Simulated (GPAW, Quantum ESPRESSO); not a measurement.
# Near-edge structure at the B K edge of Be2B (Fm-3m), part 2 of 4

Aim: the B K edge of Be2B (Fm-3m) by two routes, a Lanczos recursion (XSpectra) and a sum over empty bands (GPAW), to see which features are robust.

Quantum ESPRESSO 7.5 and GPAW 26.7.0; core-hole supercells, plane-wave PAW LDA.

So far. Step 2 (Ground state of the crystal (Quantum ESPRESSO)): The mesh shows no gap, so the system is treated as a metal and the core electron is put at the Fermi level (neutral cell). Step 3 (Spectrum without a core hole, B atom 1 (Quantum …): Main maxima below 24 eV (height): 0.7 eV (0.84), 10.8 eV (1.28), 12.6 eV (1.51), 13.9 eV (2.24), 15.4 eV (2.62), 17.2 eV (1.37) and 19.8 eV (1.36). A K edge sees empty p states on the absorber.

## 6. The atom with a core hole (Quantum ESPRESSO)

Level of this step: all-electron atom with a core hole and its PAW potential, LDA, scalar-relativistic (Quantum ESPRESSO).

The final state has one core electron fewer, so a PAW data set is made for an atom with that hole.

Contents of B.lda-n-kjpaw-1sch.ld1.in:

```
&input
   title='B', zed=5., rel=1, iswitch=3, dft='PZ',
   config='1s1 2s2 2p1'
/
&inputp
   file_pseudopw='B.lda-n-kjpaw-1sch.UPF', author='',
   lpaw=.true.,
   pseudotype=3,
   lloc=-1,
   rcloc=1.2,
   which_augfun='PSQ',
   rmatch_augfun_nc=.true.,
   nlcc=.true.,
   new_core_ps=.true.,
   rcore=0.9,
   tm=.true.,
   zval=4,
   lgipaw_reconstruction=.true., use_paw_as_gipaw=.true.
/
4
2S  1  0  2.00  0.00  1.00  1.20  0.0
2S  1  0  0.00  3.00  1.00  1.20  0.0
2P  2  1  1.00  0.00  1.00  1.40  0.0
2P  2  1  0.00  1.50  1.00  1.40  0.0
```

Command:

```sh
> ld1.x < B.lda-n-kjpaw-1sch.ld1.in > B.lda-n-kjpaw-1sch.ld1.out
```

The log of the run:

```text
     [... banner and references ...]
PAW data will be used for GIPAW calculation
     --------------------------- All-electron run ----------------------------

     B
     scalar relativistic calculation

     atomic number is  5.00
     dft =PZ   lsd =0 sic =0 latt =0  beta=0.20 tr2=1.0E-14
     Exchange-correlation= PZ
                           (   1   1   0   0   0   0   0)
     mesh =1059 r(mesh) = 101.04461 a.u. xmin = -7.00 dx = 0.01250
     1 Ry =  13.60569312 eV, c = 137.03599908

     n l     nl                  e(Ry)          e(Ha)          e(eV)
     1 0     1S 1( 1.00)       -17.0535        -8.5268      -232.0250
     2 0     2S 1( 2.00)        -1.7293        -0.8647       -23.5289
     2 1     2P 1( 1.00)        -1.3076        -0.6538       -17.7905

     final scf error:  4.4E-15 reached in  26 iterations

     Etot =     -33.644647 Ry,     -16.822323 Ha,    -457.758739 eV

     Ekin =      33.384661 Ry,      16.692330 Ha,     454.221450 eV
     Encl =     -75.747312 Ry,     -37.873656 Ha,   -1030.594678 eV
     Eh   =      13.238966 Ry,       6.619483 Ha,     180.125302 eV
     Exc  =      -4.520961 Ry,      -2.260481 Ha,     -61.510813 eV

     normalization and overlap integrals

     s(1S/1S) =  1.000000  <r> =   0.3121  <r2> =    0.1312  r(max) =   0.2051
     s(1S/2S) = -0.000100
     s(2S/2S) =  1.000000  <r> =   1.5801  <r2> =    2.9664  r(max) =   1.2720
     s(2P/2P) =  1.000000  <r> =   1.4946  <r2> =    2.7870  r(max) =   1.1086

     ------------------------ End of All-electron run ------------------------

     --------------------- Generating PAW atomic setup --------------------

      Generating local potential from pseudized AE potential:
      Matching radius rcloc =   1.2000

[...]
(   1   1   0   0   0   0   0)
     mesh =1059 r(mesh) = 101.04461 a.u. xmin = -7.00 dx = 0.01250
     1 Ry =  13.60569312 eV, c = 137.03599908

     n l     nl                  e(Ry)          e(Ha)          e(eV)
[...]
final scf error:  4.4E-15 reached in  26 iterations

     Etot =     -33.644647 Ry,     -16.822323 Ha,    -457.758739 eV

     Ekin =      33.384661 Ry,      16.692330 Ha,     454.221450 eV
     Encl =     -75.747312 Ry,     -37.873656 Ha,   -1030.594678 eV
     Eh   =      13.238966 Ry,       6.619483 Ha,     180.125302 eV
     Exc  =      -4.520961 Ry,      -2.260481 Ha,     -61.510813 eV

     normalization and overlap integrals

     s(1S/1S) =  1.000000  <r> =   0.3121  <r2> =    0.1312  r(max) =   0.2051
     s(1S/2S) = -0.000100
     s(2S/2S) =  1.000000  <r> =   1.5801  <r2> =    2.9664  r(max) =   1.2720
     s(2P/2P) =  1.000000  <r> =   1.4946  <r2> =    2.7870  r(max) =   1.1086

     ------------------------ End of All-electron run ------------------------

     ---------------------- Testing the pseudopotential ----------------------

     B
     scalar relativistic calculation

     atomic number is  5.00   valence charge is  4.00
     dft = SLA  PZ   NOGX NOGC   lsd =0 sic =0 latt =0  beta=0.20 tr2=1.0E-14
     mesh =1059 r(mesh) = 101.04461 xmin = -7.00 dx = 0.01250

     n l     nl             e AE (Ry)        e PS (Ry)    De AE-PS (Ry)
     1 0     2S   1( 2.00)       -1.72934       -1.72935        0.00001
     2 1     2P   1( 1.00)       -1.30758       -1.30759        0.00001

     eps = 4.6E-15  iter =  3

     Etot =     -33.644647 Ry,     -16.822323 Ha,    -457.758739 eV
     Etotps =   -11.680804 Ry,      -5.840402 Ha,    -158.925428 eV

     Ekin =       9.799723 Ry,       4.899861 Ha,     133.332021 eV
     Encl =     -22.224941 Ry,     -11.112471 Ha,    -302.385734 eV
     Ehrt =       5.265375 Ry,       2.632687 Ha,      71.639073 eV
     Ecxc =      -4.520960 Ry,      -2.260480 Ha,     -61.510788 eV
     (Ecc =      -0.176193 Ry,      -0.088096 Ha,      -2.397224 eV)

     ---------------------- End of pseudopotential test ----------------------
```

The job ended after 0.62 s (1 MPI rank of Arm Neoverse V2, shared host; peak memory 0.12 GiB).

## 7. Supercell with XCH, B atom 1 (Quantum ESPRESSO)

The holes are 5.7 Å apart. The excited electron is kept in the cell, where it fills the lowest empty states and screens the hole.

Contents of scf.in:

```
&control
   calculation='scf', prefix='x', pseudo_dir='../pp', outdir='tmp', tprnfor=.true.
/
&system
   ibrav=0, nat=18, ntyp=3, nbnd=27
   ecutwfc=57, ecutrho=350
   occupations='smearing', smearing='mv', degauss=0.015
/
&electrons
   conv_thr=1.8e-07, electron_maxstep=120
   mixing_beta=0.5
/
ATOMIC_SPECIES
B0 1.0 B.lda-n-kjpaw-1sch.UPF
B 1.0 B.lda-n-kjpaw.UPF
Be 1.0 Be.lda-n-kjpaw.UPF
CELL_PARAMETERS angstrom
  2.33500000 4.67000000 2.33500000
  4.67000000 -2.33500000 -2.33500000
  -2.33500000 4.67000000 -2.33500000
ATOMIC_POSITIONS crystal
B0   0.00000000 0.00000000 0.00000000
B    0.50000000 0.33333333 0.16666667
B    0.00000000 0.66666667 0.33333333
B    0.00000000 0.33333333 0.66666667
B    0.50000000 0.66666667 0.83333333
B    0.50000000 0.00000000 0.50000000
Be   0.12500000 0.00000000 0.62500000
Be   0.62500000 0.33333333 0.79166667
Be   0.12500000 0.66666667 0.95833333
Be   0.12500000 0.33333333 0.29166667
Be   0.62500000 0.66666667 0.45833333
Be   0.62500000 0.00000000 0.12500000
Be   0.37500000 0.00000000 0.87500000
Be   0.87500000 0.33333333 0.04166667
Be   0.37500000 0.66666667 0.20833333
Be   0.37500000 0.33333333 0.54166667
Be   0.87500000 0.66666667 0.70833333
Be   0.87500000 0.00000000 0.37500000
K_POINTS automatic
5 5 5 0 0 0
```

Command:

```sh
> OMP_NUM_THREADS=1 mpirun --oversubscribe --bind-to none -np 4 pw.x -nk 4 -in scf.in > scf.out
```

The log of the run:

```text
     [... banner and references ...]
[banner, memory and clock lines left out]
using ibrav=0 with symmetry is DISCOURAGED, use correct ibrav instead

     G-vector sticks info

     bravais-lattice index     =            0
     lattice parameter (alat)  =      10.8084  a.u.
     unit-cell volume          =    1030.9521 (a.u.)^3
     number of atoms/cell      =           18
     number of atomic types    =            3
     number of electrons       =        43.00
     number of Kohn-Sham states=           27
     kinetic-energy cutoff     =      57.0000  Ry
     charge density cutoff     =     350.0000  Ry
     scf convergence threshold =      1.8E-07
     mixing beta               =       0.5000
     number of iterations used =            8  plain     mixing
     Exchange-correlation= SLA  PZ   NOGX NOGC
                           (   1   1   0   0   0   0   0)

     celldm(1)=  10.808399  celldm(2)=   0.000000  celldm(3)=   0.000000
     celldm(4)=   0.000000  celldm(5)=   0.000000  celldm(6)=   0.000000

     crystal axes: (cart. coord. in units of alat)
               a(1) = (   0.408248   0.816497   0.408248 )
               a(2) = (   0.816497  -0.408248  -0.408248 )
               a(3) = (  -0.408248   0.816497  -0.408248 )

     reciprocal axes: (cart. coord. in units 2 pi/alat)
               b(1) = (  0.612372  0.612372  0.612372 )
               b(2) = (  0.816497  0.000000 -0.816497 )
               b(3) = ( -0.204124  0.612372 -1.020621 )

     ../pp/B.lda-n-kjpaw-1sch.UPF
     Pseudo is Projector augmented-wave + core cor, Zval =  4.0
     Shape of augmentation charge: PSQ
     Using radial grid of 1059 points,  4 beta functions with:
[...]
estimated scf accuracy    <       0.00000031 Ry

     iteration # 16     ecut=    57.00 Ry     beta= 0.50
     Davidson diagonalization with overlap
     ethr =  4.24E-10,  avg # of iterations =  2.4

     negative rho (up, down):  2.670E-05 0.000E+00

     End of self-consistent calculation

          k = 0.0000 0.0000 0.0000 (  7415 PWs)   bands (ev):

    -5.0014  -2.3143  -1.2771  -0.7937  -0.7416  -0.6909  -0.2711   0.6647
     1.0059   1.0929   1.3406   1.9966   2.3874   3.0435   3.3881   3.5893
     4.0558   4.5510   4.9988   6.3399   6.3526   8.3420   8.3866   8.4090
    10.3956  10.3958  10.3999

     [... bands of 38 further k-points ...]

     the Fermi energy is     6.0897 ev

!    total energy              =    -145.53056179 Ry
     total all-electron energy =      -632.010214 Ry
     estimated scf accuracy    <          1.1E-09 Ry
     smearing contrib. (-TS)   =       0.00046428 Ry
     internal energy E=F+TS    =    -145.53102607 Ry

     The total energy is F=E-TS. E is the sum of the following terms:
     one-electron contribution =      34.57360012 Ry
     hartree contribution      =       5.13363497 Ry
     xc contribution           =     -37.40565045 Ry
     ewald contribution        =     -76.13307353 Ry
     one-center paw contrib.   =     -71.69953719 Ry

     convergence has been achieved in  16 iterations

     negative rho (up, down):  2.670E-05 0.000E+00

     Forces acting on atoms (cartesian axes, Ry/au):

     atom    1 type  1   force =     0.00000000    0.00000000    0.00000000
     atom    2 type  2   force =     0.00051250    0.00000000   -0.00051250
     atom    3 type  2   force =     0.00093302    0.00000000   -0.00093302
[...]
atom   17 type  3   force =     0.01233516    0.01075696   -0.00796534
     atom   18 type  3   force =     0.01221987   -0.00634571    0.01221987

     Total force =     0.052836     Total SCF correction =     0.000013

     XML data file, charge density, pseudopotentials, collected wavefunctions
```

Run time: 92 s. Hardware: 4 MPI ranks; peak memory 0.18 GiB.

Energy with the hole: -8598.937 eV, cores included.

## 8. Spectrum with XCH, B atom 1 (Quantum ESPRESSO)

The Lanczos recursion gives the spectrum without computing empty bands; each polarisation needs a run of its own on the full k mesh. xe0 is set between filled and empty states, and states below it are cut, here at the Fermi level, which holds the excited electron. The file of filecore holds the core orbital, taken from the hole-free data set.

Contents of xspectra.in:

```
&input_xspectra
   calculation='xanes_dipole', edge='K'
   prefix='x', outdir='tmp', xiabs=1, xe0=6.0897
   xonly_plot=.false., x_save_file='xanes.sav'
   xniter=3000, xcheck_conv=20, xerror=0.005
   xcoordcrys=.false., xepsilon(1)=1, xepsilon(2)=0, xepsilon(3)=0
/
&plot
   xnepoint=413, xemin=-10, xemax=45, terminator=.true., cut_occ_states=.true.
   xgamma=0.4
/
&pseudos
   filecore='../B.wfc'
/
&cut_occ
   cut_desmooth=0.1, cut_stepl=0.05, cut_stepu=0.05, cut_ierror=1e-5
/
6 6 6 0 0 0
```

xspectra_1.in, as its differences from xspectra.in of step 8:

```diff
@@ -5,3 +5,3 @@
    xniter=3000, xcheck_conv=20, xerror=0.005
-   xcoordcrys=.false., xepsilon(1)=1, xepsilon(2)=0, xepsilon(3)=0
+   xcoordcrys=.false., xepsilon(1)=0, xepsilon(2)=1, xepsilon(3)=0
 /
```

Command:

```sh
> OMP_NUM_THREADS=1 mpirun --oversubscribe --bind-to none -np 4 xspectra.x -nk 4 -in xspectra.in > xspectra.out
```

The log of the run:

```text
     [... banner and references ...]
Reading input_file

     calculation: xanes_dipole

     xepsilon  [cartesian coordinates]:   1.000000   0.000000   0.000000

     xonly_plot: FALSE
        => complete calculation: Lanczos + spectrum plot

     filecore (core-wavefunction file): ../B.wfc

     main plot parameters:
        cut_occ_states: TRUE
        gamma_mode:  constant
        -> using xgamma [eV]:  0.40
        xemin [eV]: -10.00
        xemax [eV]:  45.00
        xnepoint:  413
        xe0 [eV]:   6.089700 (energy zero read in input file)

     WARNING: variable ef_r is obsolete

                      Reading SCF save directory: x.save

     tmp/x.save/

     Exchange-correlation= PZ
                           (   1   1   0   0   0   0   0)

     G-vector sticks info

     negative rho (up, down):  2.670E-05 0.000E+00

                           Getting the Fermi energy

     From SCF save directory:
        ehomo [eV]:    6.4321 (highest occupied level)
        elumo [eV]:    6.4564 (lowest occupied level)
        ef    [eV]:    6.4321

     -> ef (in eV) will be written in x_save_file

                           Energy zero of the spectrum

     -> ef will NOT be used as energy zero of the spectrum
       (because xe0 read in input file)

     G-vector sticks info

     bravais-lattice index     =            0
     lattice parameter (alat)  =      10.8084  a.u.
     unit-cell volume          =    1030.9521 (a.u.)^3
     number of atoms/cell      =           18
     number of atomic types    =            3
     number of electrons       =        43.00
     number of Kohn-Sham states=           27
     kinetic-energy cutoff     =      57.0000  Ry
     charge density cutoff     =     350.0000  Ry
     Exchange-correlation= PZ
                           (   1   1   0   0   0   0   0)

     celldm(1)=  10.808399  celldm(2)=   0.000000  celldm(3)=   0.000000
     celldm(4)=   0.000000  celldm(5)=   0.000000  celldm(6)=   0.000000

     crystal axes: (cart. coord. in units of alat)
               a(1) = (   0.408248   0.816497   0.408248 )
               a(2) = (   0.816497  -0.408248  -0.408248 )
               a(3) = (  -0.408248   0.816497  -0.408248 )

     reciprocal axes: (cart. coord. in units 2 pi/alat)
               b(1) = (  0.612372  0.612372  0.612372 )
               b(2) = (  0.816497  0.000000 -0.816497 )
               b(3) = ( -0.204124  0.612372 -1.020621 )

     ../pp/B.lda-n-kjpaw-1sch.UPF
     Pseudo is Projector augmented-wave + core cor, Zval =  4.0
     Shape of augmentation charge: PSQ
     Using radial grid of 1059 points,  4 beta functions with:
                l(1) =   0
                l(2) =   0
                l(3) =   1
                l(4) =   1
     Q(r) pseudized with 0 coefficients

     ../pp/B.lda-n-kjpaw.UPF
     Pseudo is Projector augmented-wave + core cor, Zval =  3.0
     Shape of augmentation charge: PSQ
     Using radial grid of 1059 points,  4 beta functions with:
                l(1) =   0
                l(2) =   0
                l(3) =   1
                l(4) =   1
     Q(r) pseudized with 0 coefficients

     PseudoPot. #3 for Be:     Pseudo is Projector augmented-wave + core cor, Zval =  2.0

     atomic species   valence    mass     pseudopotential
     B0                4.00     1.00000     B ( 1.00)
     B                 3.00     1.00000     B ( 1.00)
     Be                2.00     1.00000     Be( 1.00)

      4 Sym. Ops., with inversion, found

   Cartesian axes

     site n.     atom                  positions (alat units)
         1        B0     tau(   1) = (   0.0000000   0.0000000   0.0000000  )
         2        B      tau(   2) = (   0.4082483   0.4082483   0.0000000  )
         3        B      tau(   3) = (   0.4082483  -0.0000000  -0.4082483  )
         4        B      tau(   4) = (  -0.0000000   0.4082483  -0.4082483  )
         5        B      tau(   5) = (   0.4082483   0.8164966  -0.4082483  )
         6        B      tau(   6) = (   0.0000000   0.8164966   0.0000000  )
[...]
16        Be     tau(  16) = (   0.2041241   0.6123724  -0.2041241  )
        17        Be     tau(  17) = (   0.6123724   1.0206207  -0.2041241  )
        18        Be     tau(  18) = (   0.2041241   1.0206207   0.2041241  )

     number of k points=   216  Marzari-Vanderbilt smearing, width (Ry)=  0.0150

     Number of k-points >= 100: set verbosity='high' to print them.

     Dense  grid:   113895 G-vectors     FFT dimensions: (  72,  72,  72)

     Smooth grid:    59757 G-vectors     FFT dimensions: (  54,  54,  54)

     The potential is recalculated from file :
     tmp/x.save/charge-density

     negative rho (up, down):  2.670E-05 0.000E+00
     Starting wfcs are   72 atomic wfcs
     Checking if some PAW data can be deallocated...

               Reading core wavefunction file for the absorbing atom

     ../B.wfc successfully read

                              Attributing the PAW radii
                     for the absorbing atom [units: Bohr radius]

        PAW proj 1: r_paw(l= 0)= 1.80  (1.5*r_cut)
        PAW proj 2: r_paw(l= 0)= 1.80  (1.5*r_cut)
        PAW proj 3: r_paw(l= 1)= 2.10  (1.5*r_cut)
        PAW proj 4: r_paw(l= 1)= 2.10  (1.5*r_cut)

        NB: The calculation will not necessary use all these r_paw values.
            - For a edge in the electric-dipole approximation,
              only the r_paw(l=1) values are used.
            - For a K edge in the electric-quadrupole approximation,
              only the r_paw(l=2) values are used.

            - For a L2 or L3 edge in the electric-quadrupole approximation,

              all projectors (s, p and d) are used.

                          Starting XANES calculation
                     in the electric dipole approximation

     Method of calculation based on the Lanczos recursion algorithm
        - STEP 1: Construction of a kpoint-dependent Lanczos basis,
          in which the Hamiltonian is tridiagonal (each 'iter'
          corresponds to the calculation of one more Lanczos vector)
        - STEP 2: Calculation of the cross-section as a continued fraction
          averaged over the k-points.

     ... Begin STEP 1 ...

        Radial transition matrix element(s) used in the calculation of the
        initial vector of the Lanczos basis (|tilde{phi}_abs> normalized)
        | For PAW proj. (l=1) #1: radial matrix element =   0.300745362
        | For PAW proj. (l=1) #2: radial matrix element =   0.371558985

NB: the    54 k-point are not all listed below because npool=  4
        |-------------------------------------------------------------
        ! k-point #     1:  ( 0.0000,  0.0000,  0.0000),  0.0093,   1
        |-------------------------------------------------------------
 okvan= T
        |   Norm of the initial Lanczos vector: 0.20578098E+00
        |   Estimated error at iter     20:   1.00488796
        |   Estimated error at iter     40:   0.41959696
        |   Estimated error at iter     60:   0.27696343
        |   Estimated error at iter     80:   0.22772866
        |   Estimated error at iter    100:   0.09457238
[...]
!   => CONVERGED at iter    340 with error=  0.00254118
        |-------------------------------------------------------------
        ! k-point #     2:  (-0.0340,  0.1021, -0.1701),  0.0093,   1
        |-------------------------------------------------------------
 okvan= T
        |   Norm of the initial Lanczos vector: 0.20578138E+00
[...]
!   => CONVERGED at iter    380 with error=  0.00454099
        |-------------------------------------------------------------
     [... 51 further k-points ...]
        ! k-point #    54:  ( 0.2041,  0.6124, -1.0206),  0.0093,   1
        |-------------------------------------------------------------
 okvan= T
        |   Norm of the initial Lanczos vector: 0.20578181E+00
[...]
|   Estimated error at iter    360:   0.01094714
        |   Estimated error at iter    380:   0.01209790
        |   Estimated error at iter    400:   0.01225192
        !   => CONVERGED at iter    420 with error=  0.00405298

     Results of STEP 1 successfully written in x_save_file
     x_save_file name:
     ->  xanes.sav
     x_save_file version:  2

     ... End STEP 1 ...

     ... Begin STEP 2 ...

     The spectrum is calculated using the following parameters:
        xe0 [eV]:    6.0897
        the occupied states are elimintate from the spectrum
        xemin [eV]: -10.00
        xemax [eV]:  45.00
        xnepoint:  413
        constant broadening parameter [eV]:    0.400
        Core level energy [eV]:  -188.0
         (from electron binding energy of neutral atoms in X-ray data booklet)

     Cross-section successfully written in xanes.dat

     ... End STEP 2 ...

                                END JOB XSpectra
```

Elapsed: 6.2 min, on 4 MPI ranks; peak memory 0.13 GiB.

The B K spectrum, B atom 1, excited-electron core hole (neutral cell) (energy from the energy zero of the input (xe0, at the border of filled and empty states); intensity scaled to a mean of 1 over the first 20 eV; the points at xe0, where the cut of filled states can leave a spike, are interpolated):

```csv
E (eV),intensity
-2.0,0.04
-0.5,0.19
1.0,0.53
2.5,0.19
4.0,0.23
5.5,1.00
7.0,0.97
8.5,1.47
10.0,1.98
11.5,1.77
13.0,1.73
14.5,1.35
16.0,0.63
17.5,0.59
19.0,0.70
20.5,0.27
22.0,0.29
23.5,0.61
25.0,0.69
26.5,0.50
28.0,0.35
29.5,0.33
31.0,0.45
```

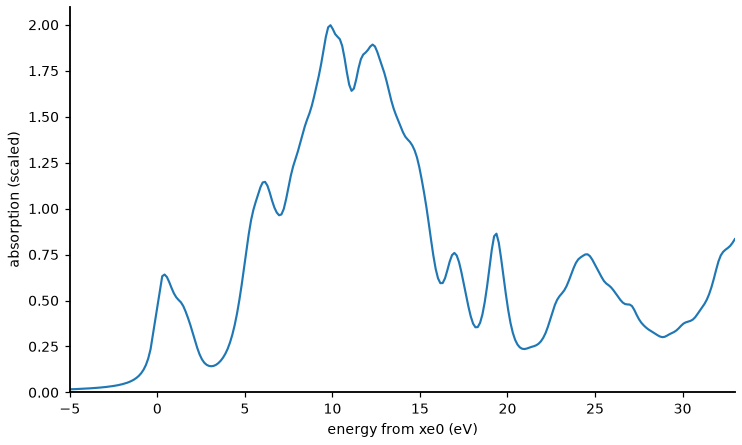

The B K edge, B atom 1, excited-electron core hole (neutral cell): main maxima at 6.2, 9.9 and 12.3 eV.

Main maxima below 24 eV (height): 0.4 eV (0.64), 6.2 eV (1.15), 9.9 eV (2.00), 12.3 eV (1.89), 17.0 eV (0.76) and 19.4 eV (0.86). 

The total-energy difference is 189.07 eV. One term is added: -5.56 eV, since the hole is spin-paired here and a spin-polarised one costs that much less in the free atom (computed apart). The photon energy is then 183.51 eV. The functional leaves an error in such absolute values: in the free atom LDA prices this hole 2.2 eV below PBE (computed apart), and PBE is itself good to a few eV.

(Continued in part 3 of 4.)

[Banner, clock and machine lines of the logs are left out without a mark of their own.]

[Logs are printed without paths, hosts, clocks, repeated set-up lines and the standing remarks that a program may print on its own settings, such as how far it seeks lower states.]

[Hosts, paths, dates, database ids (printed as entryN), source tags and the programs' standing remarks are cut or masked in the printed files.]

[Lists of maxima count a maximum above −3 eV only where it reaches 4 % of the highest in the window and stands out from its surroundings by 2 % of it (1.5 % where it reaches 55 %); shoulders and weaker maxima are passed over, and of the rest the first, up to two pre-edge ones and the few strongest are named.]
